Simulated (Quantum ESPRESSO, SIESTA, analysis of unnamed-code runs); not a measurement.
# Where Ge_Al puts its levels in AlAs (F-43m) (SIESTA), part 2 of 3

Question: at which Fermi levels does Ge_Al in AlAs (F-43m) change its charge? Model: a cell of 54 host atoms with 1 Al taken out and 1 Ge put in.

SIESTA 5.4.2; SIESTA numerical-orbital DFT, PBEsol, DZP basis, PseudoDojo 0.4.1 potentials converted to PSML; charged supercells in a uniform background, point-charge correction with alignment at far sites.

So far. Step 2 (Band edges): The gap at this level is 1.52 eV.

## 3. Relaxing each charge state

Level of this step: SIESTA numerical-orbital DFT, PBEsol, DZP basis, PseudoDojo 0.4.1 potentials converted to PSML; relaxation of all atoms of a defect supercell (SIESTA).

Each state starts from the atoms near the defect displaced at random, so that no symmetry of the ideal site is imposed. An odd electron count needs spin polarisation, and the total moment is held fixed to keep the state apart from its neighbours in spin. Charge 0 is shown in full.

Input file defect.fdf:

```
SystemName                      Al26GeAs27
SystemLabel                     defect
NumberOfSpecies                 3
NumberOfAtoms                   54
%block ChemicalSpeciesLabel
  1   13 Al
  2   33 As
  3   32 Ge
%endblock ChemicalSpeciesLabel
LatticeConstant                 1.0 Ang
%block LatticeVectors
     0.007860000     8.549952000     8.549952000
     8.549952000     0.007860000     8.549952000
     8.549952000     8.549952000     0.007860000
%endblock LatticeVectors
AtomicCoordinatesFormat         Fractional
%block AtomicCoordinatesAndAtomicSpecies
     0.000022914     0.000022914     0.000022914  1
     0.083308958     0.083308958     0.083308958  2
     0.000022914     0.000022914     0.333356247  1
     0.083308958     0.083308958     0.416642292  2
     0.003113903     0.002233435     0.662341042  1
     0.083308958     0.083308958     0.749975625  2
     0.000022914     0.333356247     0.000022914  1
     0.083308958     0.416642292     0.083308958  2
     0.000022914     0.333356247     0.333356247  1
     0.083308958     0.416642292     0.416642292  2
     0.000022914     0.333356247     0.666689580  1
     0.083308958     0.416642292     0.749975625  2
    -0.004324307     0.670319296    -0.000599334  1
     0.083308958     0.749975625     0.083308958  2
     0.000022914     0.666689580     0.333356247  1
     0.083308958     0.749975625     0.416642292  2
    -0.001848627     0.666665381     0.671440851  1
     0.078369324     0.751575089     0.752573944  2
     0.333356247     0.000022914     0.000022914  1
     0.416642292     0.083308958     0.083308958  2
     0.330544609    -0.002661667     0.337525436  1
     0.416642292     0.083308958     0.416642292  2
     0.330099620     0.003179815     0.664126096  1
     0.416642292     0.083308958     0.749975625  2
     0.337513707     0.334645106    -0.002227246  1
     0.416642292     0.416642292     0.083308958  2
     0.333356247     0.333356247     0.333356247  1
     0.416642292     0.416642292     0.416642292  2
     0.336616479     0.329444356     0.665003267  1
     0.415128739     0.419252241     0.745925567  2
     0.332019069     0.671690688    -0.002419419  1
     0.416642292     0.749975625     0.083308958  2
     0.333734182     0.667823613     0.336575660  1
     0.421282861     0.748187983     0.413563318  2
     0.330649955     0.671558184     0.664939032  3
     0.419909740     0.745968502     0.748443348  2
     0.666689580     0.000022914     0.000022914  1
     0.749975625     0.083308958     0.083308958  2
     0.666689580     0.000022914     0.333356247  1
     0.749975625     0.083308958     0.416642292  2
     0.666689580     0.000022914     0.666689580  1
     0.749975625     0.083308958     0.749975625  2
     0.666689580     0.333356247     0.000022914  1
     0.749975625     0.416642292     0.083308958  2
     0.666689580     0.333356247     0.333356247  1
     0.749975625     0.416642292     0.416642292  2
     0.666100728     0.335580996     0.669583236  1
     0.749975625     0.416642292     0.749975625  2
     0.666689580     0.666689580     0.000022914  1
     0.749975625     0.749975625     0.083308958  2
     0.663790522     0.671424129     0.331501244  1
     0.749975625     0.749975625     0.416642292  2
     0.662652072     0.670914957     0.666806169  1
     0.749975625     0.749975625     0.749975625  2
%endblock AtomicCoordinatesAndAtomicSpecies
%block kgrid.MonkhorstPack
    2   0   0  0.50
    0   2   0  0.50
    0   0   2  0.50
%endblock kgrid.MonkhorstPack
XC.Functional                   GGA
XC.Authors                      PBEsol
PAO.BasisSize                   DZP
PAO.EnergyShift                 0.005 Ry
Mesh.Cutoff                     300 Ry
Spin                            polarized
%block DM.InitSpin
    18   0.200
    30   0.200
    34   0.200
    35   0.200
    36   0.200
%endblock DM.InitSpin
Spin.Fix                        true
Spin.Total                      1.0
OccupationFunction              FD
ElectronicTemperature           0.01 eV
MaxSCFIterations                150
SCF.MustConverge                true
SCF.Mixer.Method                Pulay
SCF.Mixer.Weight                0.1
SCF.Mixer.History               10
SCF.DM.Tolerance                3.0e-4
SCF.H.Tolerance                 3.0e-3 eV
WriteForces                     true
Charge.Mulliken                 end
SaveRho                         true
SaveElectrostaticPotential      true
Charge.Hirshfeld                end
Charge.Voronoi                  end
MD.TypeOfRun                    Broyden
MD.Steps                        90
MD.MaxForceTol                  0.04 eV/Ang
MD.MaxDispl                     0.15 Ang
WriteCoorStep                   true
AtomCoorFormatOut               Fractional
```

Command:

```console
$ OMP_NUM_THREADS=1 siesta defect.fdf > defect.out
```

Output:

```text
Version         : 5.4.2

                           ***********************
                           *  WELCOME TO SIESTA  *
                           ***********************

[...]
reinit: Reading from file defect.fdf

reinit: -----------------------------------------------------------------------
reinit: System Name: Al26GeAs27
reinit: -----------------------------------------------------------------------
reinit: System Label: defect
reinit: -----------------------------------------------------------------------

[...]
initatom: Reading input for the pseudopotentials and atomic orbitals ----------
Species number:   1 Atomic number:   13 Label: Al
Species number:   2 Atomic number:   33 Label: As
Species number:   3 Atomic number:   32 Label: Ge

[... pseudopotential checks and orbital generation ...]

prinput: Basis input

PAO.BasisType split

%block ChemicalSpeciesLabel
    1   13 Al                      # Species index, atomic number, species label
    2   33 As                      # Species index, atomic number, species label
    3   32 Ge                      # Species index, atomic number, species label
%endblock ChemicalSpeciesLabel

%block PAO.Basis                 # Define Basis set
# WARNING: This information might be incomplete!
Al                    2                    # Species label, number of l-shells
 n=3   0   2                         # n, l, Nzeta
   6.641      4.635
   1.000      1.000
 n=3   1   2 P   1                   # n, l, Nzeta, Polarization, NzetaPol
   8.738      6.223
   1.000      1.000
As                    4                    # Species label, number of l-shells
 n=4   0   2                         # n, l, Nzeta
   5.233      3.543
   1.000      1.000
 n=4   1   2                         # n, l, Nzeta
   6.885      4.743
   1.000      1.000
 n=3   2   1                         # n, l, Nzeta
   2.743
   1.000
 n=4   2   1                         # n, l, Nzeta
   6.885
   1.000
Ge                    4                    # Species label, number of l-shells
 n=4   0   2                         # n, l, Nzeta
   5.669      3.870
   1.000      1.000
 n=4   1   2                         # n, l, Nzeta
   7.626      5.328
   1.000      1.000
 n=3   2   1                         # n, l, Nzeta
   3.015
   1.000
 n=4   2   1                         # n, l, Nzeta
   7.626
   1.000
%endblock PAO.Basis

prinput: ----------------------------------------------------------------------

coor:   Atomic-coordinates input format  =     Fractional

[...]
siesta: System type = bulk

initatomlists: Number of atoms, orbitals, and projectors:     54   842   972

[... echo of the settings ...]

siesta: k-grid: Number of k-points = 4
siesta: k-points from Monkhorst-Pack grid
siesta: k-cutoff (effective) =    12.080 Ang
siesta: k-point supercell and displacements
siesta: k-grid:     2     0     0      0.500
siesta: k-grid:     0     2     0      0.500
siesta: k-grid:     0     0     2      0.500

diag: Algorithm                                     = D&C
diag: Absolute tolerance                            =  0.100E-15
diag: Orthogonalization factor                      =  0.100E-05

superc: Internal auxiliary supercell:     3 x     3 x     3  =      27
superc: Number of atoms, orbitals, and projectors:   1458  22734  26244

                     ====================================
                        Begin Broyden opt. move =      0
                     ====================================

[...]
superc: Internal auxiliary supercell:     3 x     3 x     3  =      27
superc: Number of atoms, orbitals, and projectors:   1458  22734  26244

outcell: Unit cell vectors (Ang):
        0.007860    8.549952    8.549952
        8.549952    0.007860    8.549952
        8.549952    8.549952    0.007860

outcell: Cell vector modules (Ang)   :   12.091461   12.091461   12.091461
outcell: Cell angles (23,13,12) (deg):     59.9392     59.9392     59.9392
outcell: Cell volume (Ang**3)        :   1248.3080
[...]
Initializing Density Matrix...

[...]
DM filled with atomic data (user-defined):

InitMesh: MESH = 108 x 108 x 108 = 1259712
InitMesh: Mesh cutoff (required, used) =   300.000   330.434 Ry

[...]
iscf     Eharris(eV)        E_KS(eV)     FreeEng(eV)     dDmax     Ef_up Ef_dn(eV) dHmax(eV)
   scf:    1   -81859.435803   -81897.723967   -81897.724234  0.721928 -3.632066 -5.435685  5.895857
[...]
scf:    2   -81899.502078   -81898.740039   -81898.740684  0.154413 -3.689501 -5.393083  3.046145
[...]
scf:    3   -81899.705013   -81899.274194   -81899.274358  0.032351 -3.723409 -5.329458  1.249290
[...]
scf:    4   -81899.832770   -81899.601753   -81899.601859  0.033679 -3.730947 -5.236658  0.279983
[...]
scf:    5   -81899.665999   -81899.638756   -81899.638942  0.021679 -3.718423 -5.206276  0.234711
[...]
scf:    6   -81899.655568   -81899.648189   -81899.648400  0.008477 -3.712428 -5.183576  0.188816
[...]
scf:    7   -81899.652372   -81899.651027   -81899.651187  0.003824 -3.711794 -5.163956  0.086377
[...]
scf:    8   -81899.651367   -81899.651923   -81899.652124  0.007199 -3.705418 -5.160750  0.075188
[...]
scf:    9   -81899.652224   -81899.652225   -81899.652398  0.002446 -3.708221 -5.161046  0.017072
[...]
1   1.00000
New DM after history re-use:

[...]
iscf     Eharris(eV)        E_KS(eV)     FreeEng(eV)     dDmax     Ef_up Ef_dn(eV) dHmax(eV)
   scf:    1   -81900.047484   -81900.007353   -81900.007354  0.022240 -3.758292 -5.197406  0.082224
[...]
scf:    2   -81899.982382   -81899.999996   -81899.999998  0.008336 -3.743885 -5.197934  0.323710
[...]
scf:    3   -81900.009653   -81900.008008   -81900.008009  0.006741 -3.755247 -5.198990  0.005233
[...]
scf:    4   -81900.008033   -81900.008024   -81900.008025  0.000062 -3.755193 -5.198428  0.001632
     spin moment: {S} , |S| = {        0.0        0.0    1.00000 }     1.00000

SCF Convergence by DM+H criterion
[...]
SCF cycle converged after 4 iterations

[...]
siesta: E_KS(eV) =           -81900.0080

siesta: Atomic forces (eV/Ang):
     1    0.002169   -0.006556    0.004663
     2    0.000334   -0.001072   -0.006491
     3    0.011954    0.001633    0.011871
     4    0.005142    0.015293   -0.002399
     5    0.008484   -0.001083   -0.013263
     6   -0.000656   -0.002762    0.003144
     7   -0.005449   -0.006009   -0.008235
     8    0.012849   -0.009989   -0.014958
     9   -0.001993    0.023389   -0.002367
    10    0.000655    0.003759    0.003316
[...]
50   -0.001900    0.006480    0.001755
    51    0.010603   -0.012532   -0.012953
    52    0.001403   -0.001641   -0.004396
    53   -0.005618    0.008831   -0.007599
    54   -0.001121   -0.002743   -0.002122
   Tot   -0.022859    0.022407   -0.025055
   Max    0.027812
   Res    0.008984    sqrt( Sum f_i^2 / 3N )
   Max    0.027812    constrained

Stress tensor Voigt[x,y,z,yz,xz,xy] (kbar):       -3.34       -3.29       -3.32        0.73        0.82        0.81
[...]
outcoor: Relaxed atomic coordinates (fractional):
   -0.00028249    0.00023566    0.00012810   1       1  Al
    0.08333596    0.08338177    0.08331160   2       2  As
   -0.00012391   -0.00017267    0.33335785   1       3  Al
    0.08307647    0.08396463    0.41593518   2       4  As
   -0.00156551    0.00345616    0.66541742   1       5  Al
    0.08280774    0.08387657    0.75006069   2       6  As
    0.00040011    0.33346668    0.00015364   1       7  Al
    0.08404674    0.41711480    0.08265030   2       8  As
   -0.00013993    0.33404935    0.33254822   1       9  Al
    0.08326305    0.41673218    0.41654842   2      10  As
   -0.00017807    0.33385627    0.66668600   1      11  Al
    0.08382445    0.41647825    0.75009799   2      12  As
   -0.00184412    0.66659050    0.00240855   1      13  Al
    0.08288411    0.75032078    0.08347724   2      14  As
    0.00037555    0.66674475    0.33348557   1      15  Al
    0.08311963    0.74979339    0.41768370   2      16  As
   -0.00151825    0.66613688    0.66747682   1      17  Al
    0.07124563    0.75529362    0.75424280   2      18  As
    0.33331108    0.00031428    0.00022873   1      19  Al
    0.41621607    0.08427112    0.08302223   2      20  As
[...]
0.33099689    0.66815649    0.66611646   3      35  Ge
[...]
0.66703800    0.33360460    0.33340303   1      45  Al
    0.74998872    0.41701210    0.41686103   2      46  As
    0.66779577    0.33371836    0.66644499   1      47  Al
    0.74980605    0.41739112    0.75018687   2      48  As
    0.66616197    0.66643140    0.00033815   1      49  Al
    0.74919052    0.75045754    0.08305674   2      50  As
    0.66915973    0.66647908    0.33199298   1      51  Al
    0.75036369    0.75042712    0.41628801   2      52  As
    0.66785115    0.66704102    0.66582475   1      53  Al
    0.74918454    0.75040973    0.75035210   2      54  As

[...]
siesta: Final energy (eV):
siesta:  Band Struct. =  -13209.690766
siesta:       Kinetic =   58361.445376
siesta:       Hartree =   28631.436703
[...]
siesta:         Exch. =  -17526.192741
siesta:         Corr. =   -1103.287704
[...]
siesta:   Exch.-corr. =  -18629.480445
siesta:  Ion-electron = -115932.954134
siesta:       Ion-ion =  -34330.455524
[...]
siesta:         Total =  -81900.008024
siesta:      Fermi_up =      -3.755193
siesta:      Fermi_dn =      -5.198428

siesta: Stress tensor (static) (eV/Ang**3):
siesta:    -0.002084    0.000506    0.000514
siesta:     0.000506   -0.002056    0.000458
siesta:     0.000514    0.000458   -0.002073

siesta: Cell volume =       1248.307959 Ang**3

siesta: Pressure (static):
siesta:                Solid            Molecule  Units
siesta:           0.00002256          0.00002317  Ry/Bohr**3
siesta:           0.00207100          0.00212769  eV/Ang**3
siesta:           3.31810568          3.40894132  kBar

[...]
mulliken: Qtot =      249.000

[...]
mulliken: Qtot =      248.000

Mulliken Atomic Populations:
Atom #   charge [q] valence [e]      Sz [e]  Species
     1    -0.455973    3.455973    0.001322  Al
     2     0.455782   14.544218   -0.000058  As
     3    -0.454572    3.454572    0.001452  Al
     4     0.472005   14.527995    0.000335  As
     5    -0.476098    3.476098    0.025933  Al
     6     0.471978   14.528022   -0.000292  As
     7    -0.454896    3.454896    0.001496  Al
     8     0.472785   14.527215    0.000326  As
     9    -0.460220    3.460220    0.007318  Al
    10     0.464695   14.535305    0.000215  As
    11    -0.459838    3.459838    0.002778  Al
    12     0.470989   14.529011   -0.001022  As
    13    -0.475984    3.475984    0.026150  Al
    14     0.471985   14.528015   -0.000291  As
    15    -0.459032    3.459032    0.002779  Al
    16     0.471581   14.528419   -0.001037  As
    17    -0.474050    3.474050    0.015236  Al
    18     0.364897   14.635103    0.131740  As
    19    -0.467754    3.467754    0.002859  Al
    20     0.466422   14.533578    0.011926  As
[...]
35    -0.067521   14.067521    0.142265  Ge
[...]
45    -0.454905    3.454905    0.001536  Al
    46     0.473367   14.526633    0.000298  As
    47    -0.475107    3.475107    0.026682  Al
    48     0.471845   14.528155   -0.000322  As
    49    -0.467930    3.467930    0.002968  Al
    50     0.466266   14.533734    0.012697  As
    51    -0.476030    3.476030    0.026656  Al
    52     0.472333   14.527667   -0.000319  As
    53    -0.474917    3.474917    0.017641  Al
    54     0.464516   14.535484    0.012126  As
 Total    -0.000000                1.000000

[...]
Job completed
```

The steps and moves of this run count from the displaced start.

Relaxation path:

```
step  energy less that of the first step (eV)  largest force (eV/Å)
   0                                   0.0000                1.2726
   1                                  -0.1501                0.9204
   2                                  -0.3119                0.3879
   3                                  -0.3389                0.2299
   4                                  -0.3539                0.0525
   5                                  -0.3558                0.0313
```

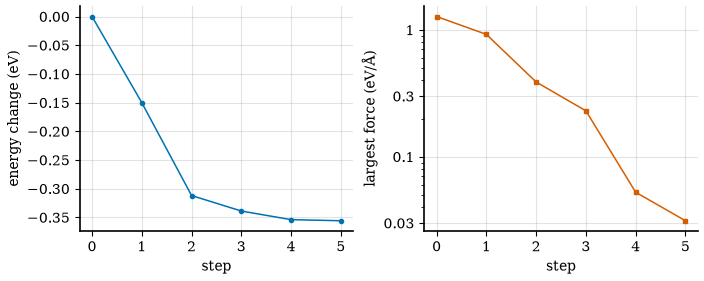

Energy and largest force along the relaxation.

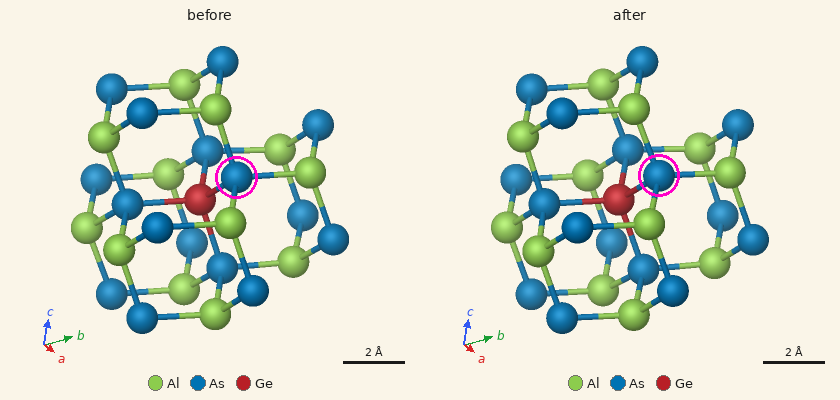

Before and after: the atoms that start within 5 Å of the centre. As36, which moves most, is ringed if it is among them.

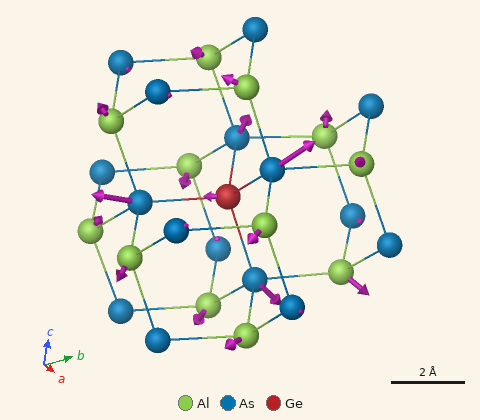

Displacements in the relaxation near the centre, exaggerated; the longest in the cell stands for 0.11 Å.

The atoms that moved most (Å):

```
atom      dx      dy      dz  length
As36   0.097   0.025   0.056   0.115
As30  -0.039   0.091  -0.054   0.113
As34  -0.012  -0.065   0.043   0.079
As18   0.046  -0.047  -0.029   0.072
Al21  -0.006  -0.028   0.058   0.064
Al51  -0.038   0.050   0.004   0.063
Al33  -0.043  -0.039  -0.020   0.061
Al53  -0.041   0.036   0.011   0.056
```

Neighbours of Ge35 at the end:

```
atom  distance (Å)
As34         2.561
As30         2.562
As18         2.563
As36         2.563
Al17         4.025
Al33         4.028
Al21         4.033
 Al5         4.034
Al25         4.041
Al13         4.042
Al23         4.042
Al31         4.054
Al47         4.054
Al29         4.056
Al51         4.061
Al53         4.065
```

Energies on the run's own zero. States near gap, by row:

```
spin  k  band  energy (eV)  filled by count
  up  0   245       -5.894                1
  up  0   246       -5.894                1
  up  0   247       -5.498                1
  up  0   248       -5.498                1
  up  0   249       -4.308                1
  up  0   250       -3.349                0
  up  0   251       -3.339                0
  up  0   252       -3.335                0
  up  0   253       -3.095                0
  up  1   245       -6.007                1
  up  1   246       -5.908                1
  up  1   247       -5.816                1
  up  1   248       -5.624                1
  up  1   249       -3.872                1
  up  1   250       -3.633                0
  up  1   251       -2.926                0
  up  1   252       -2.923                0
  up  1   253       -2.723                0
down  0   244       -6.058                1
down  0   245       -5.882                1
down  0   246       -5.882                1
down  0   247       -5.486                1
down  0   248       -5.485                1
down  0   249       -4.154                0
down  0   250        -3.32                0
down  0   251       -3.313                0
down  0   252       -3.308                0
down  1   244       -6.056                1
down  1   245       -5.995                1
down  1   246       -5.896                1
down  1   247       -5.803                1
down  1   248       -5.611                1
down  1   249       -3.742                0
down  1   250       -3.593                0
down  1   251       -2.902                0
down  1   252         -2.9                0
```

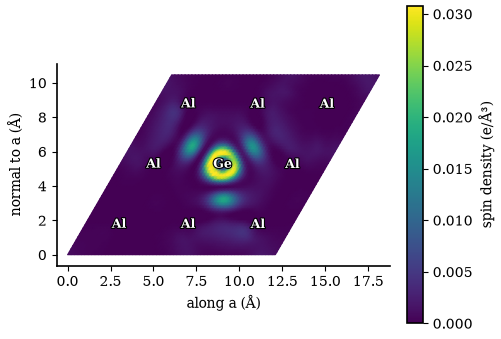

Spin density in the ac plane at fractional y = 0.667, through the centre, with atoms of Al and Ge within 0.45 Å of it.

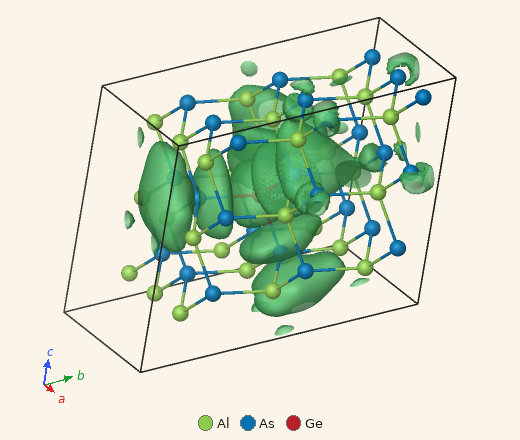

Surface of spin density = 0.0019 e/Å³, which holds about 70 % of the integral of its size.

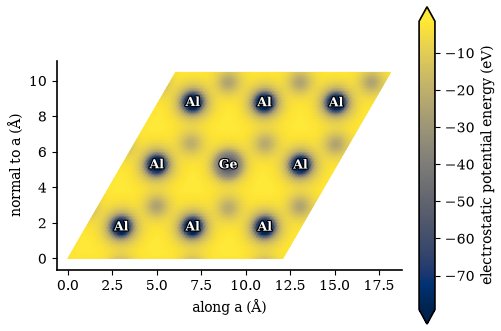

Electrostatic potential energy in the ac plane at fractional y = 0.667, through the centre, with atoms of Al and Ge within 0.45 Å of it. With pseudopotentials it is smooth inside the atoms' cores, unlike the true potential.

(Continued in part 3 of 3.)

[Logs are printed without paths, hosts, clocks, repeated set-up lines and the standing remarks that a program may print on its own settings, such as how far it seeks lower states.]

[Hosts, paths, dates, database ids (printed as entryN), source tags and the programs' standing remarks are cut or masked in the printed files.]

[For some hosts the program warned that the k-mesh of the response run may be too coarse for force constants and the static dielectric constant; such warnings are not shown here.]

[Charge tables in the logs are Mulliken or Hirshfeld populations, whose sizes and signs can differ; where basis functions stand at a vacancy, SIESTA counts their charge against the missing atom's valence.]

[In relaxation paths of CP2K, step 0 can be the structure after the first move, since the trajectory file begins there, and the last row can be the final structure solved once more.]

[This study's Quantum ESPRESSO runs used version 7.5.]
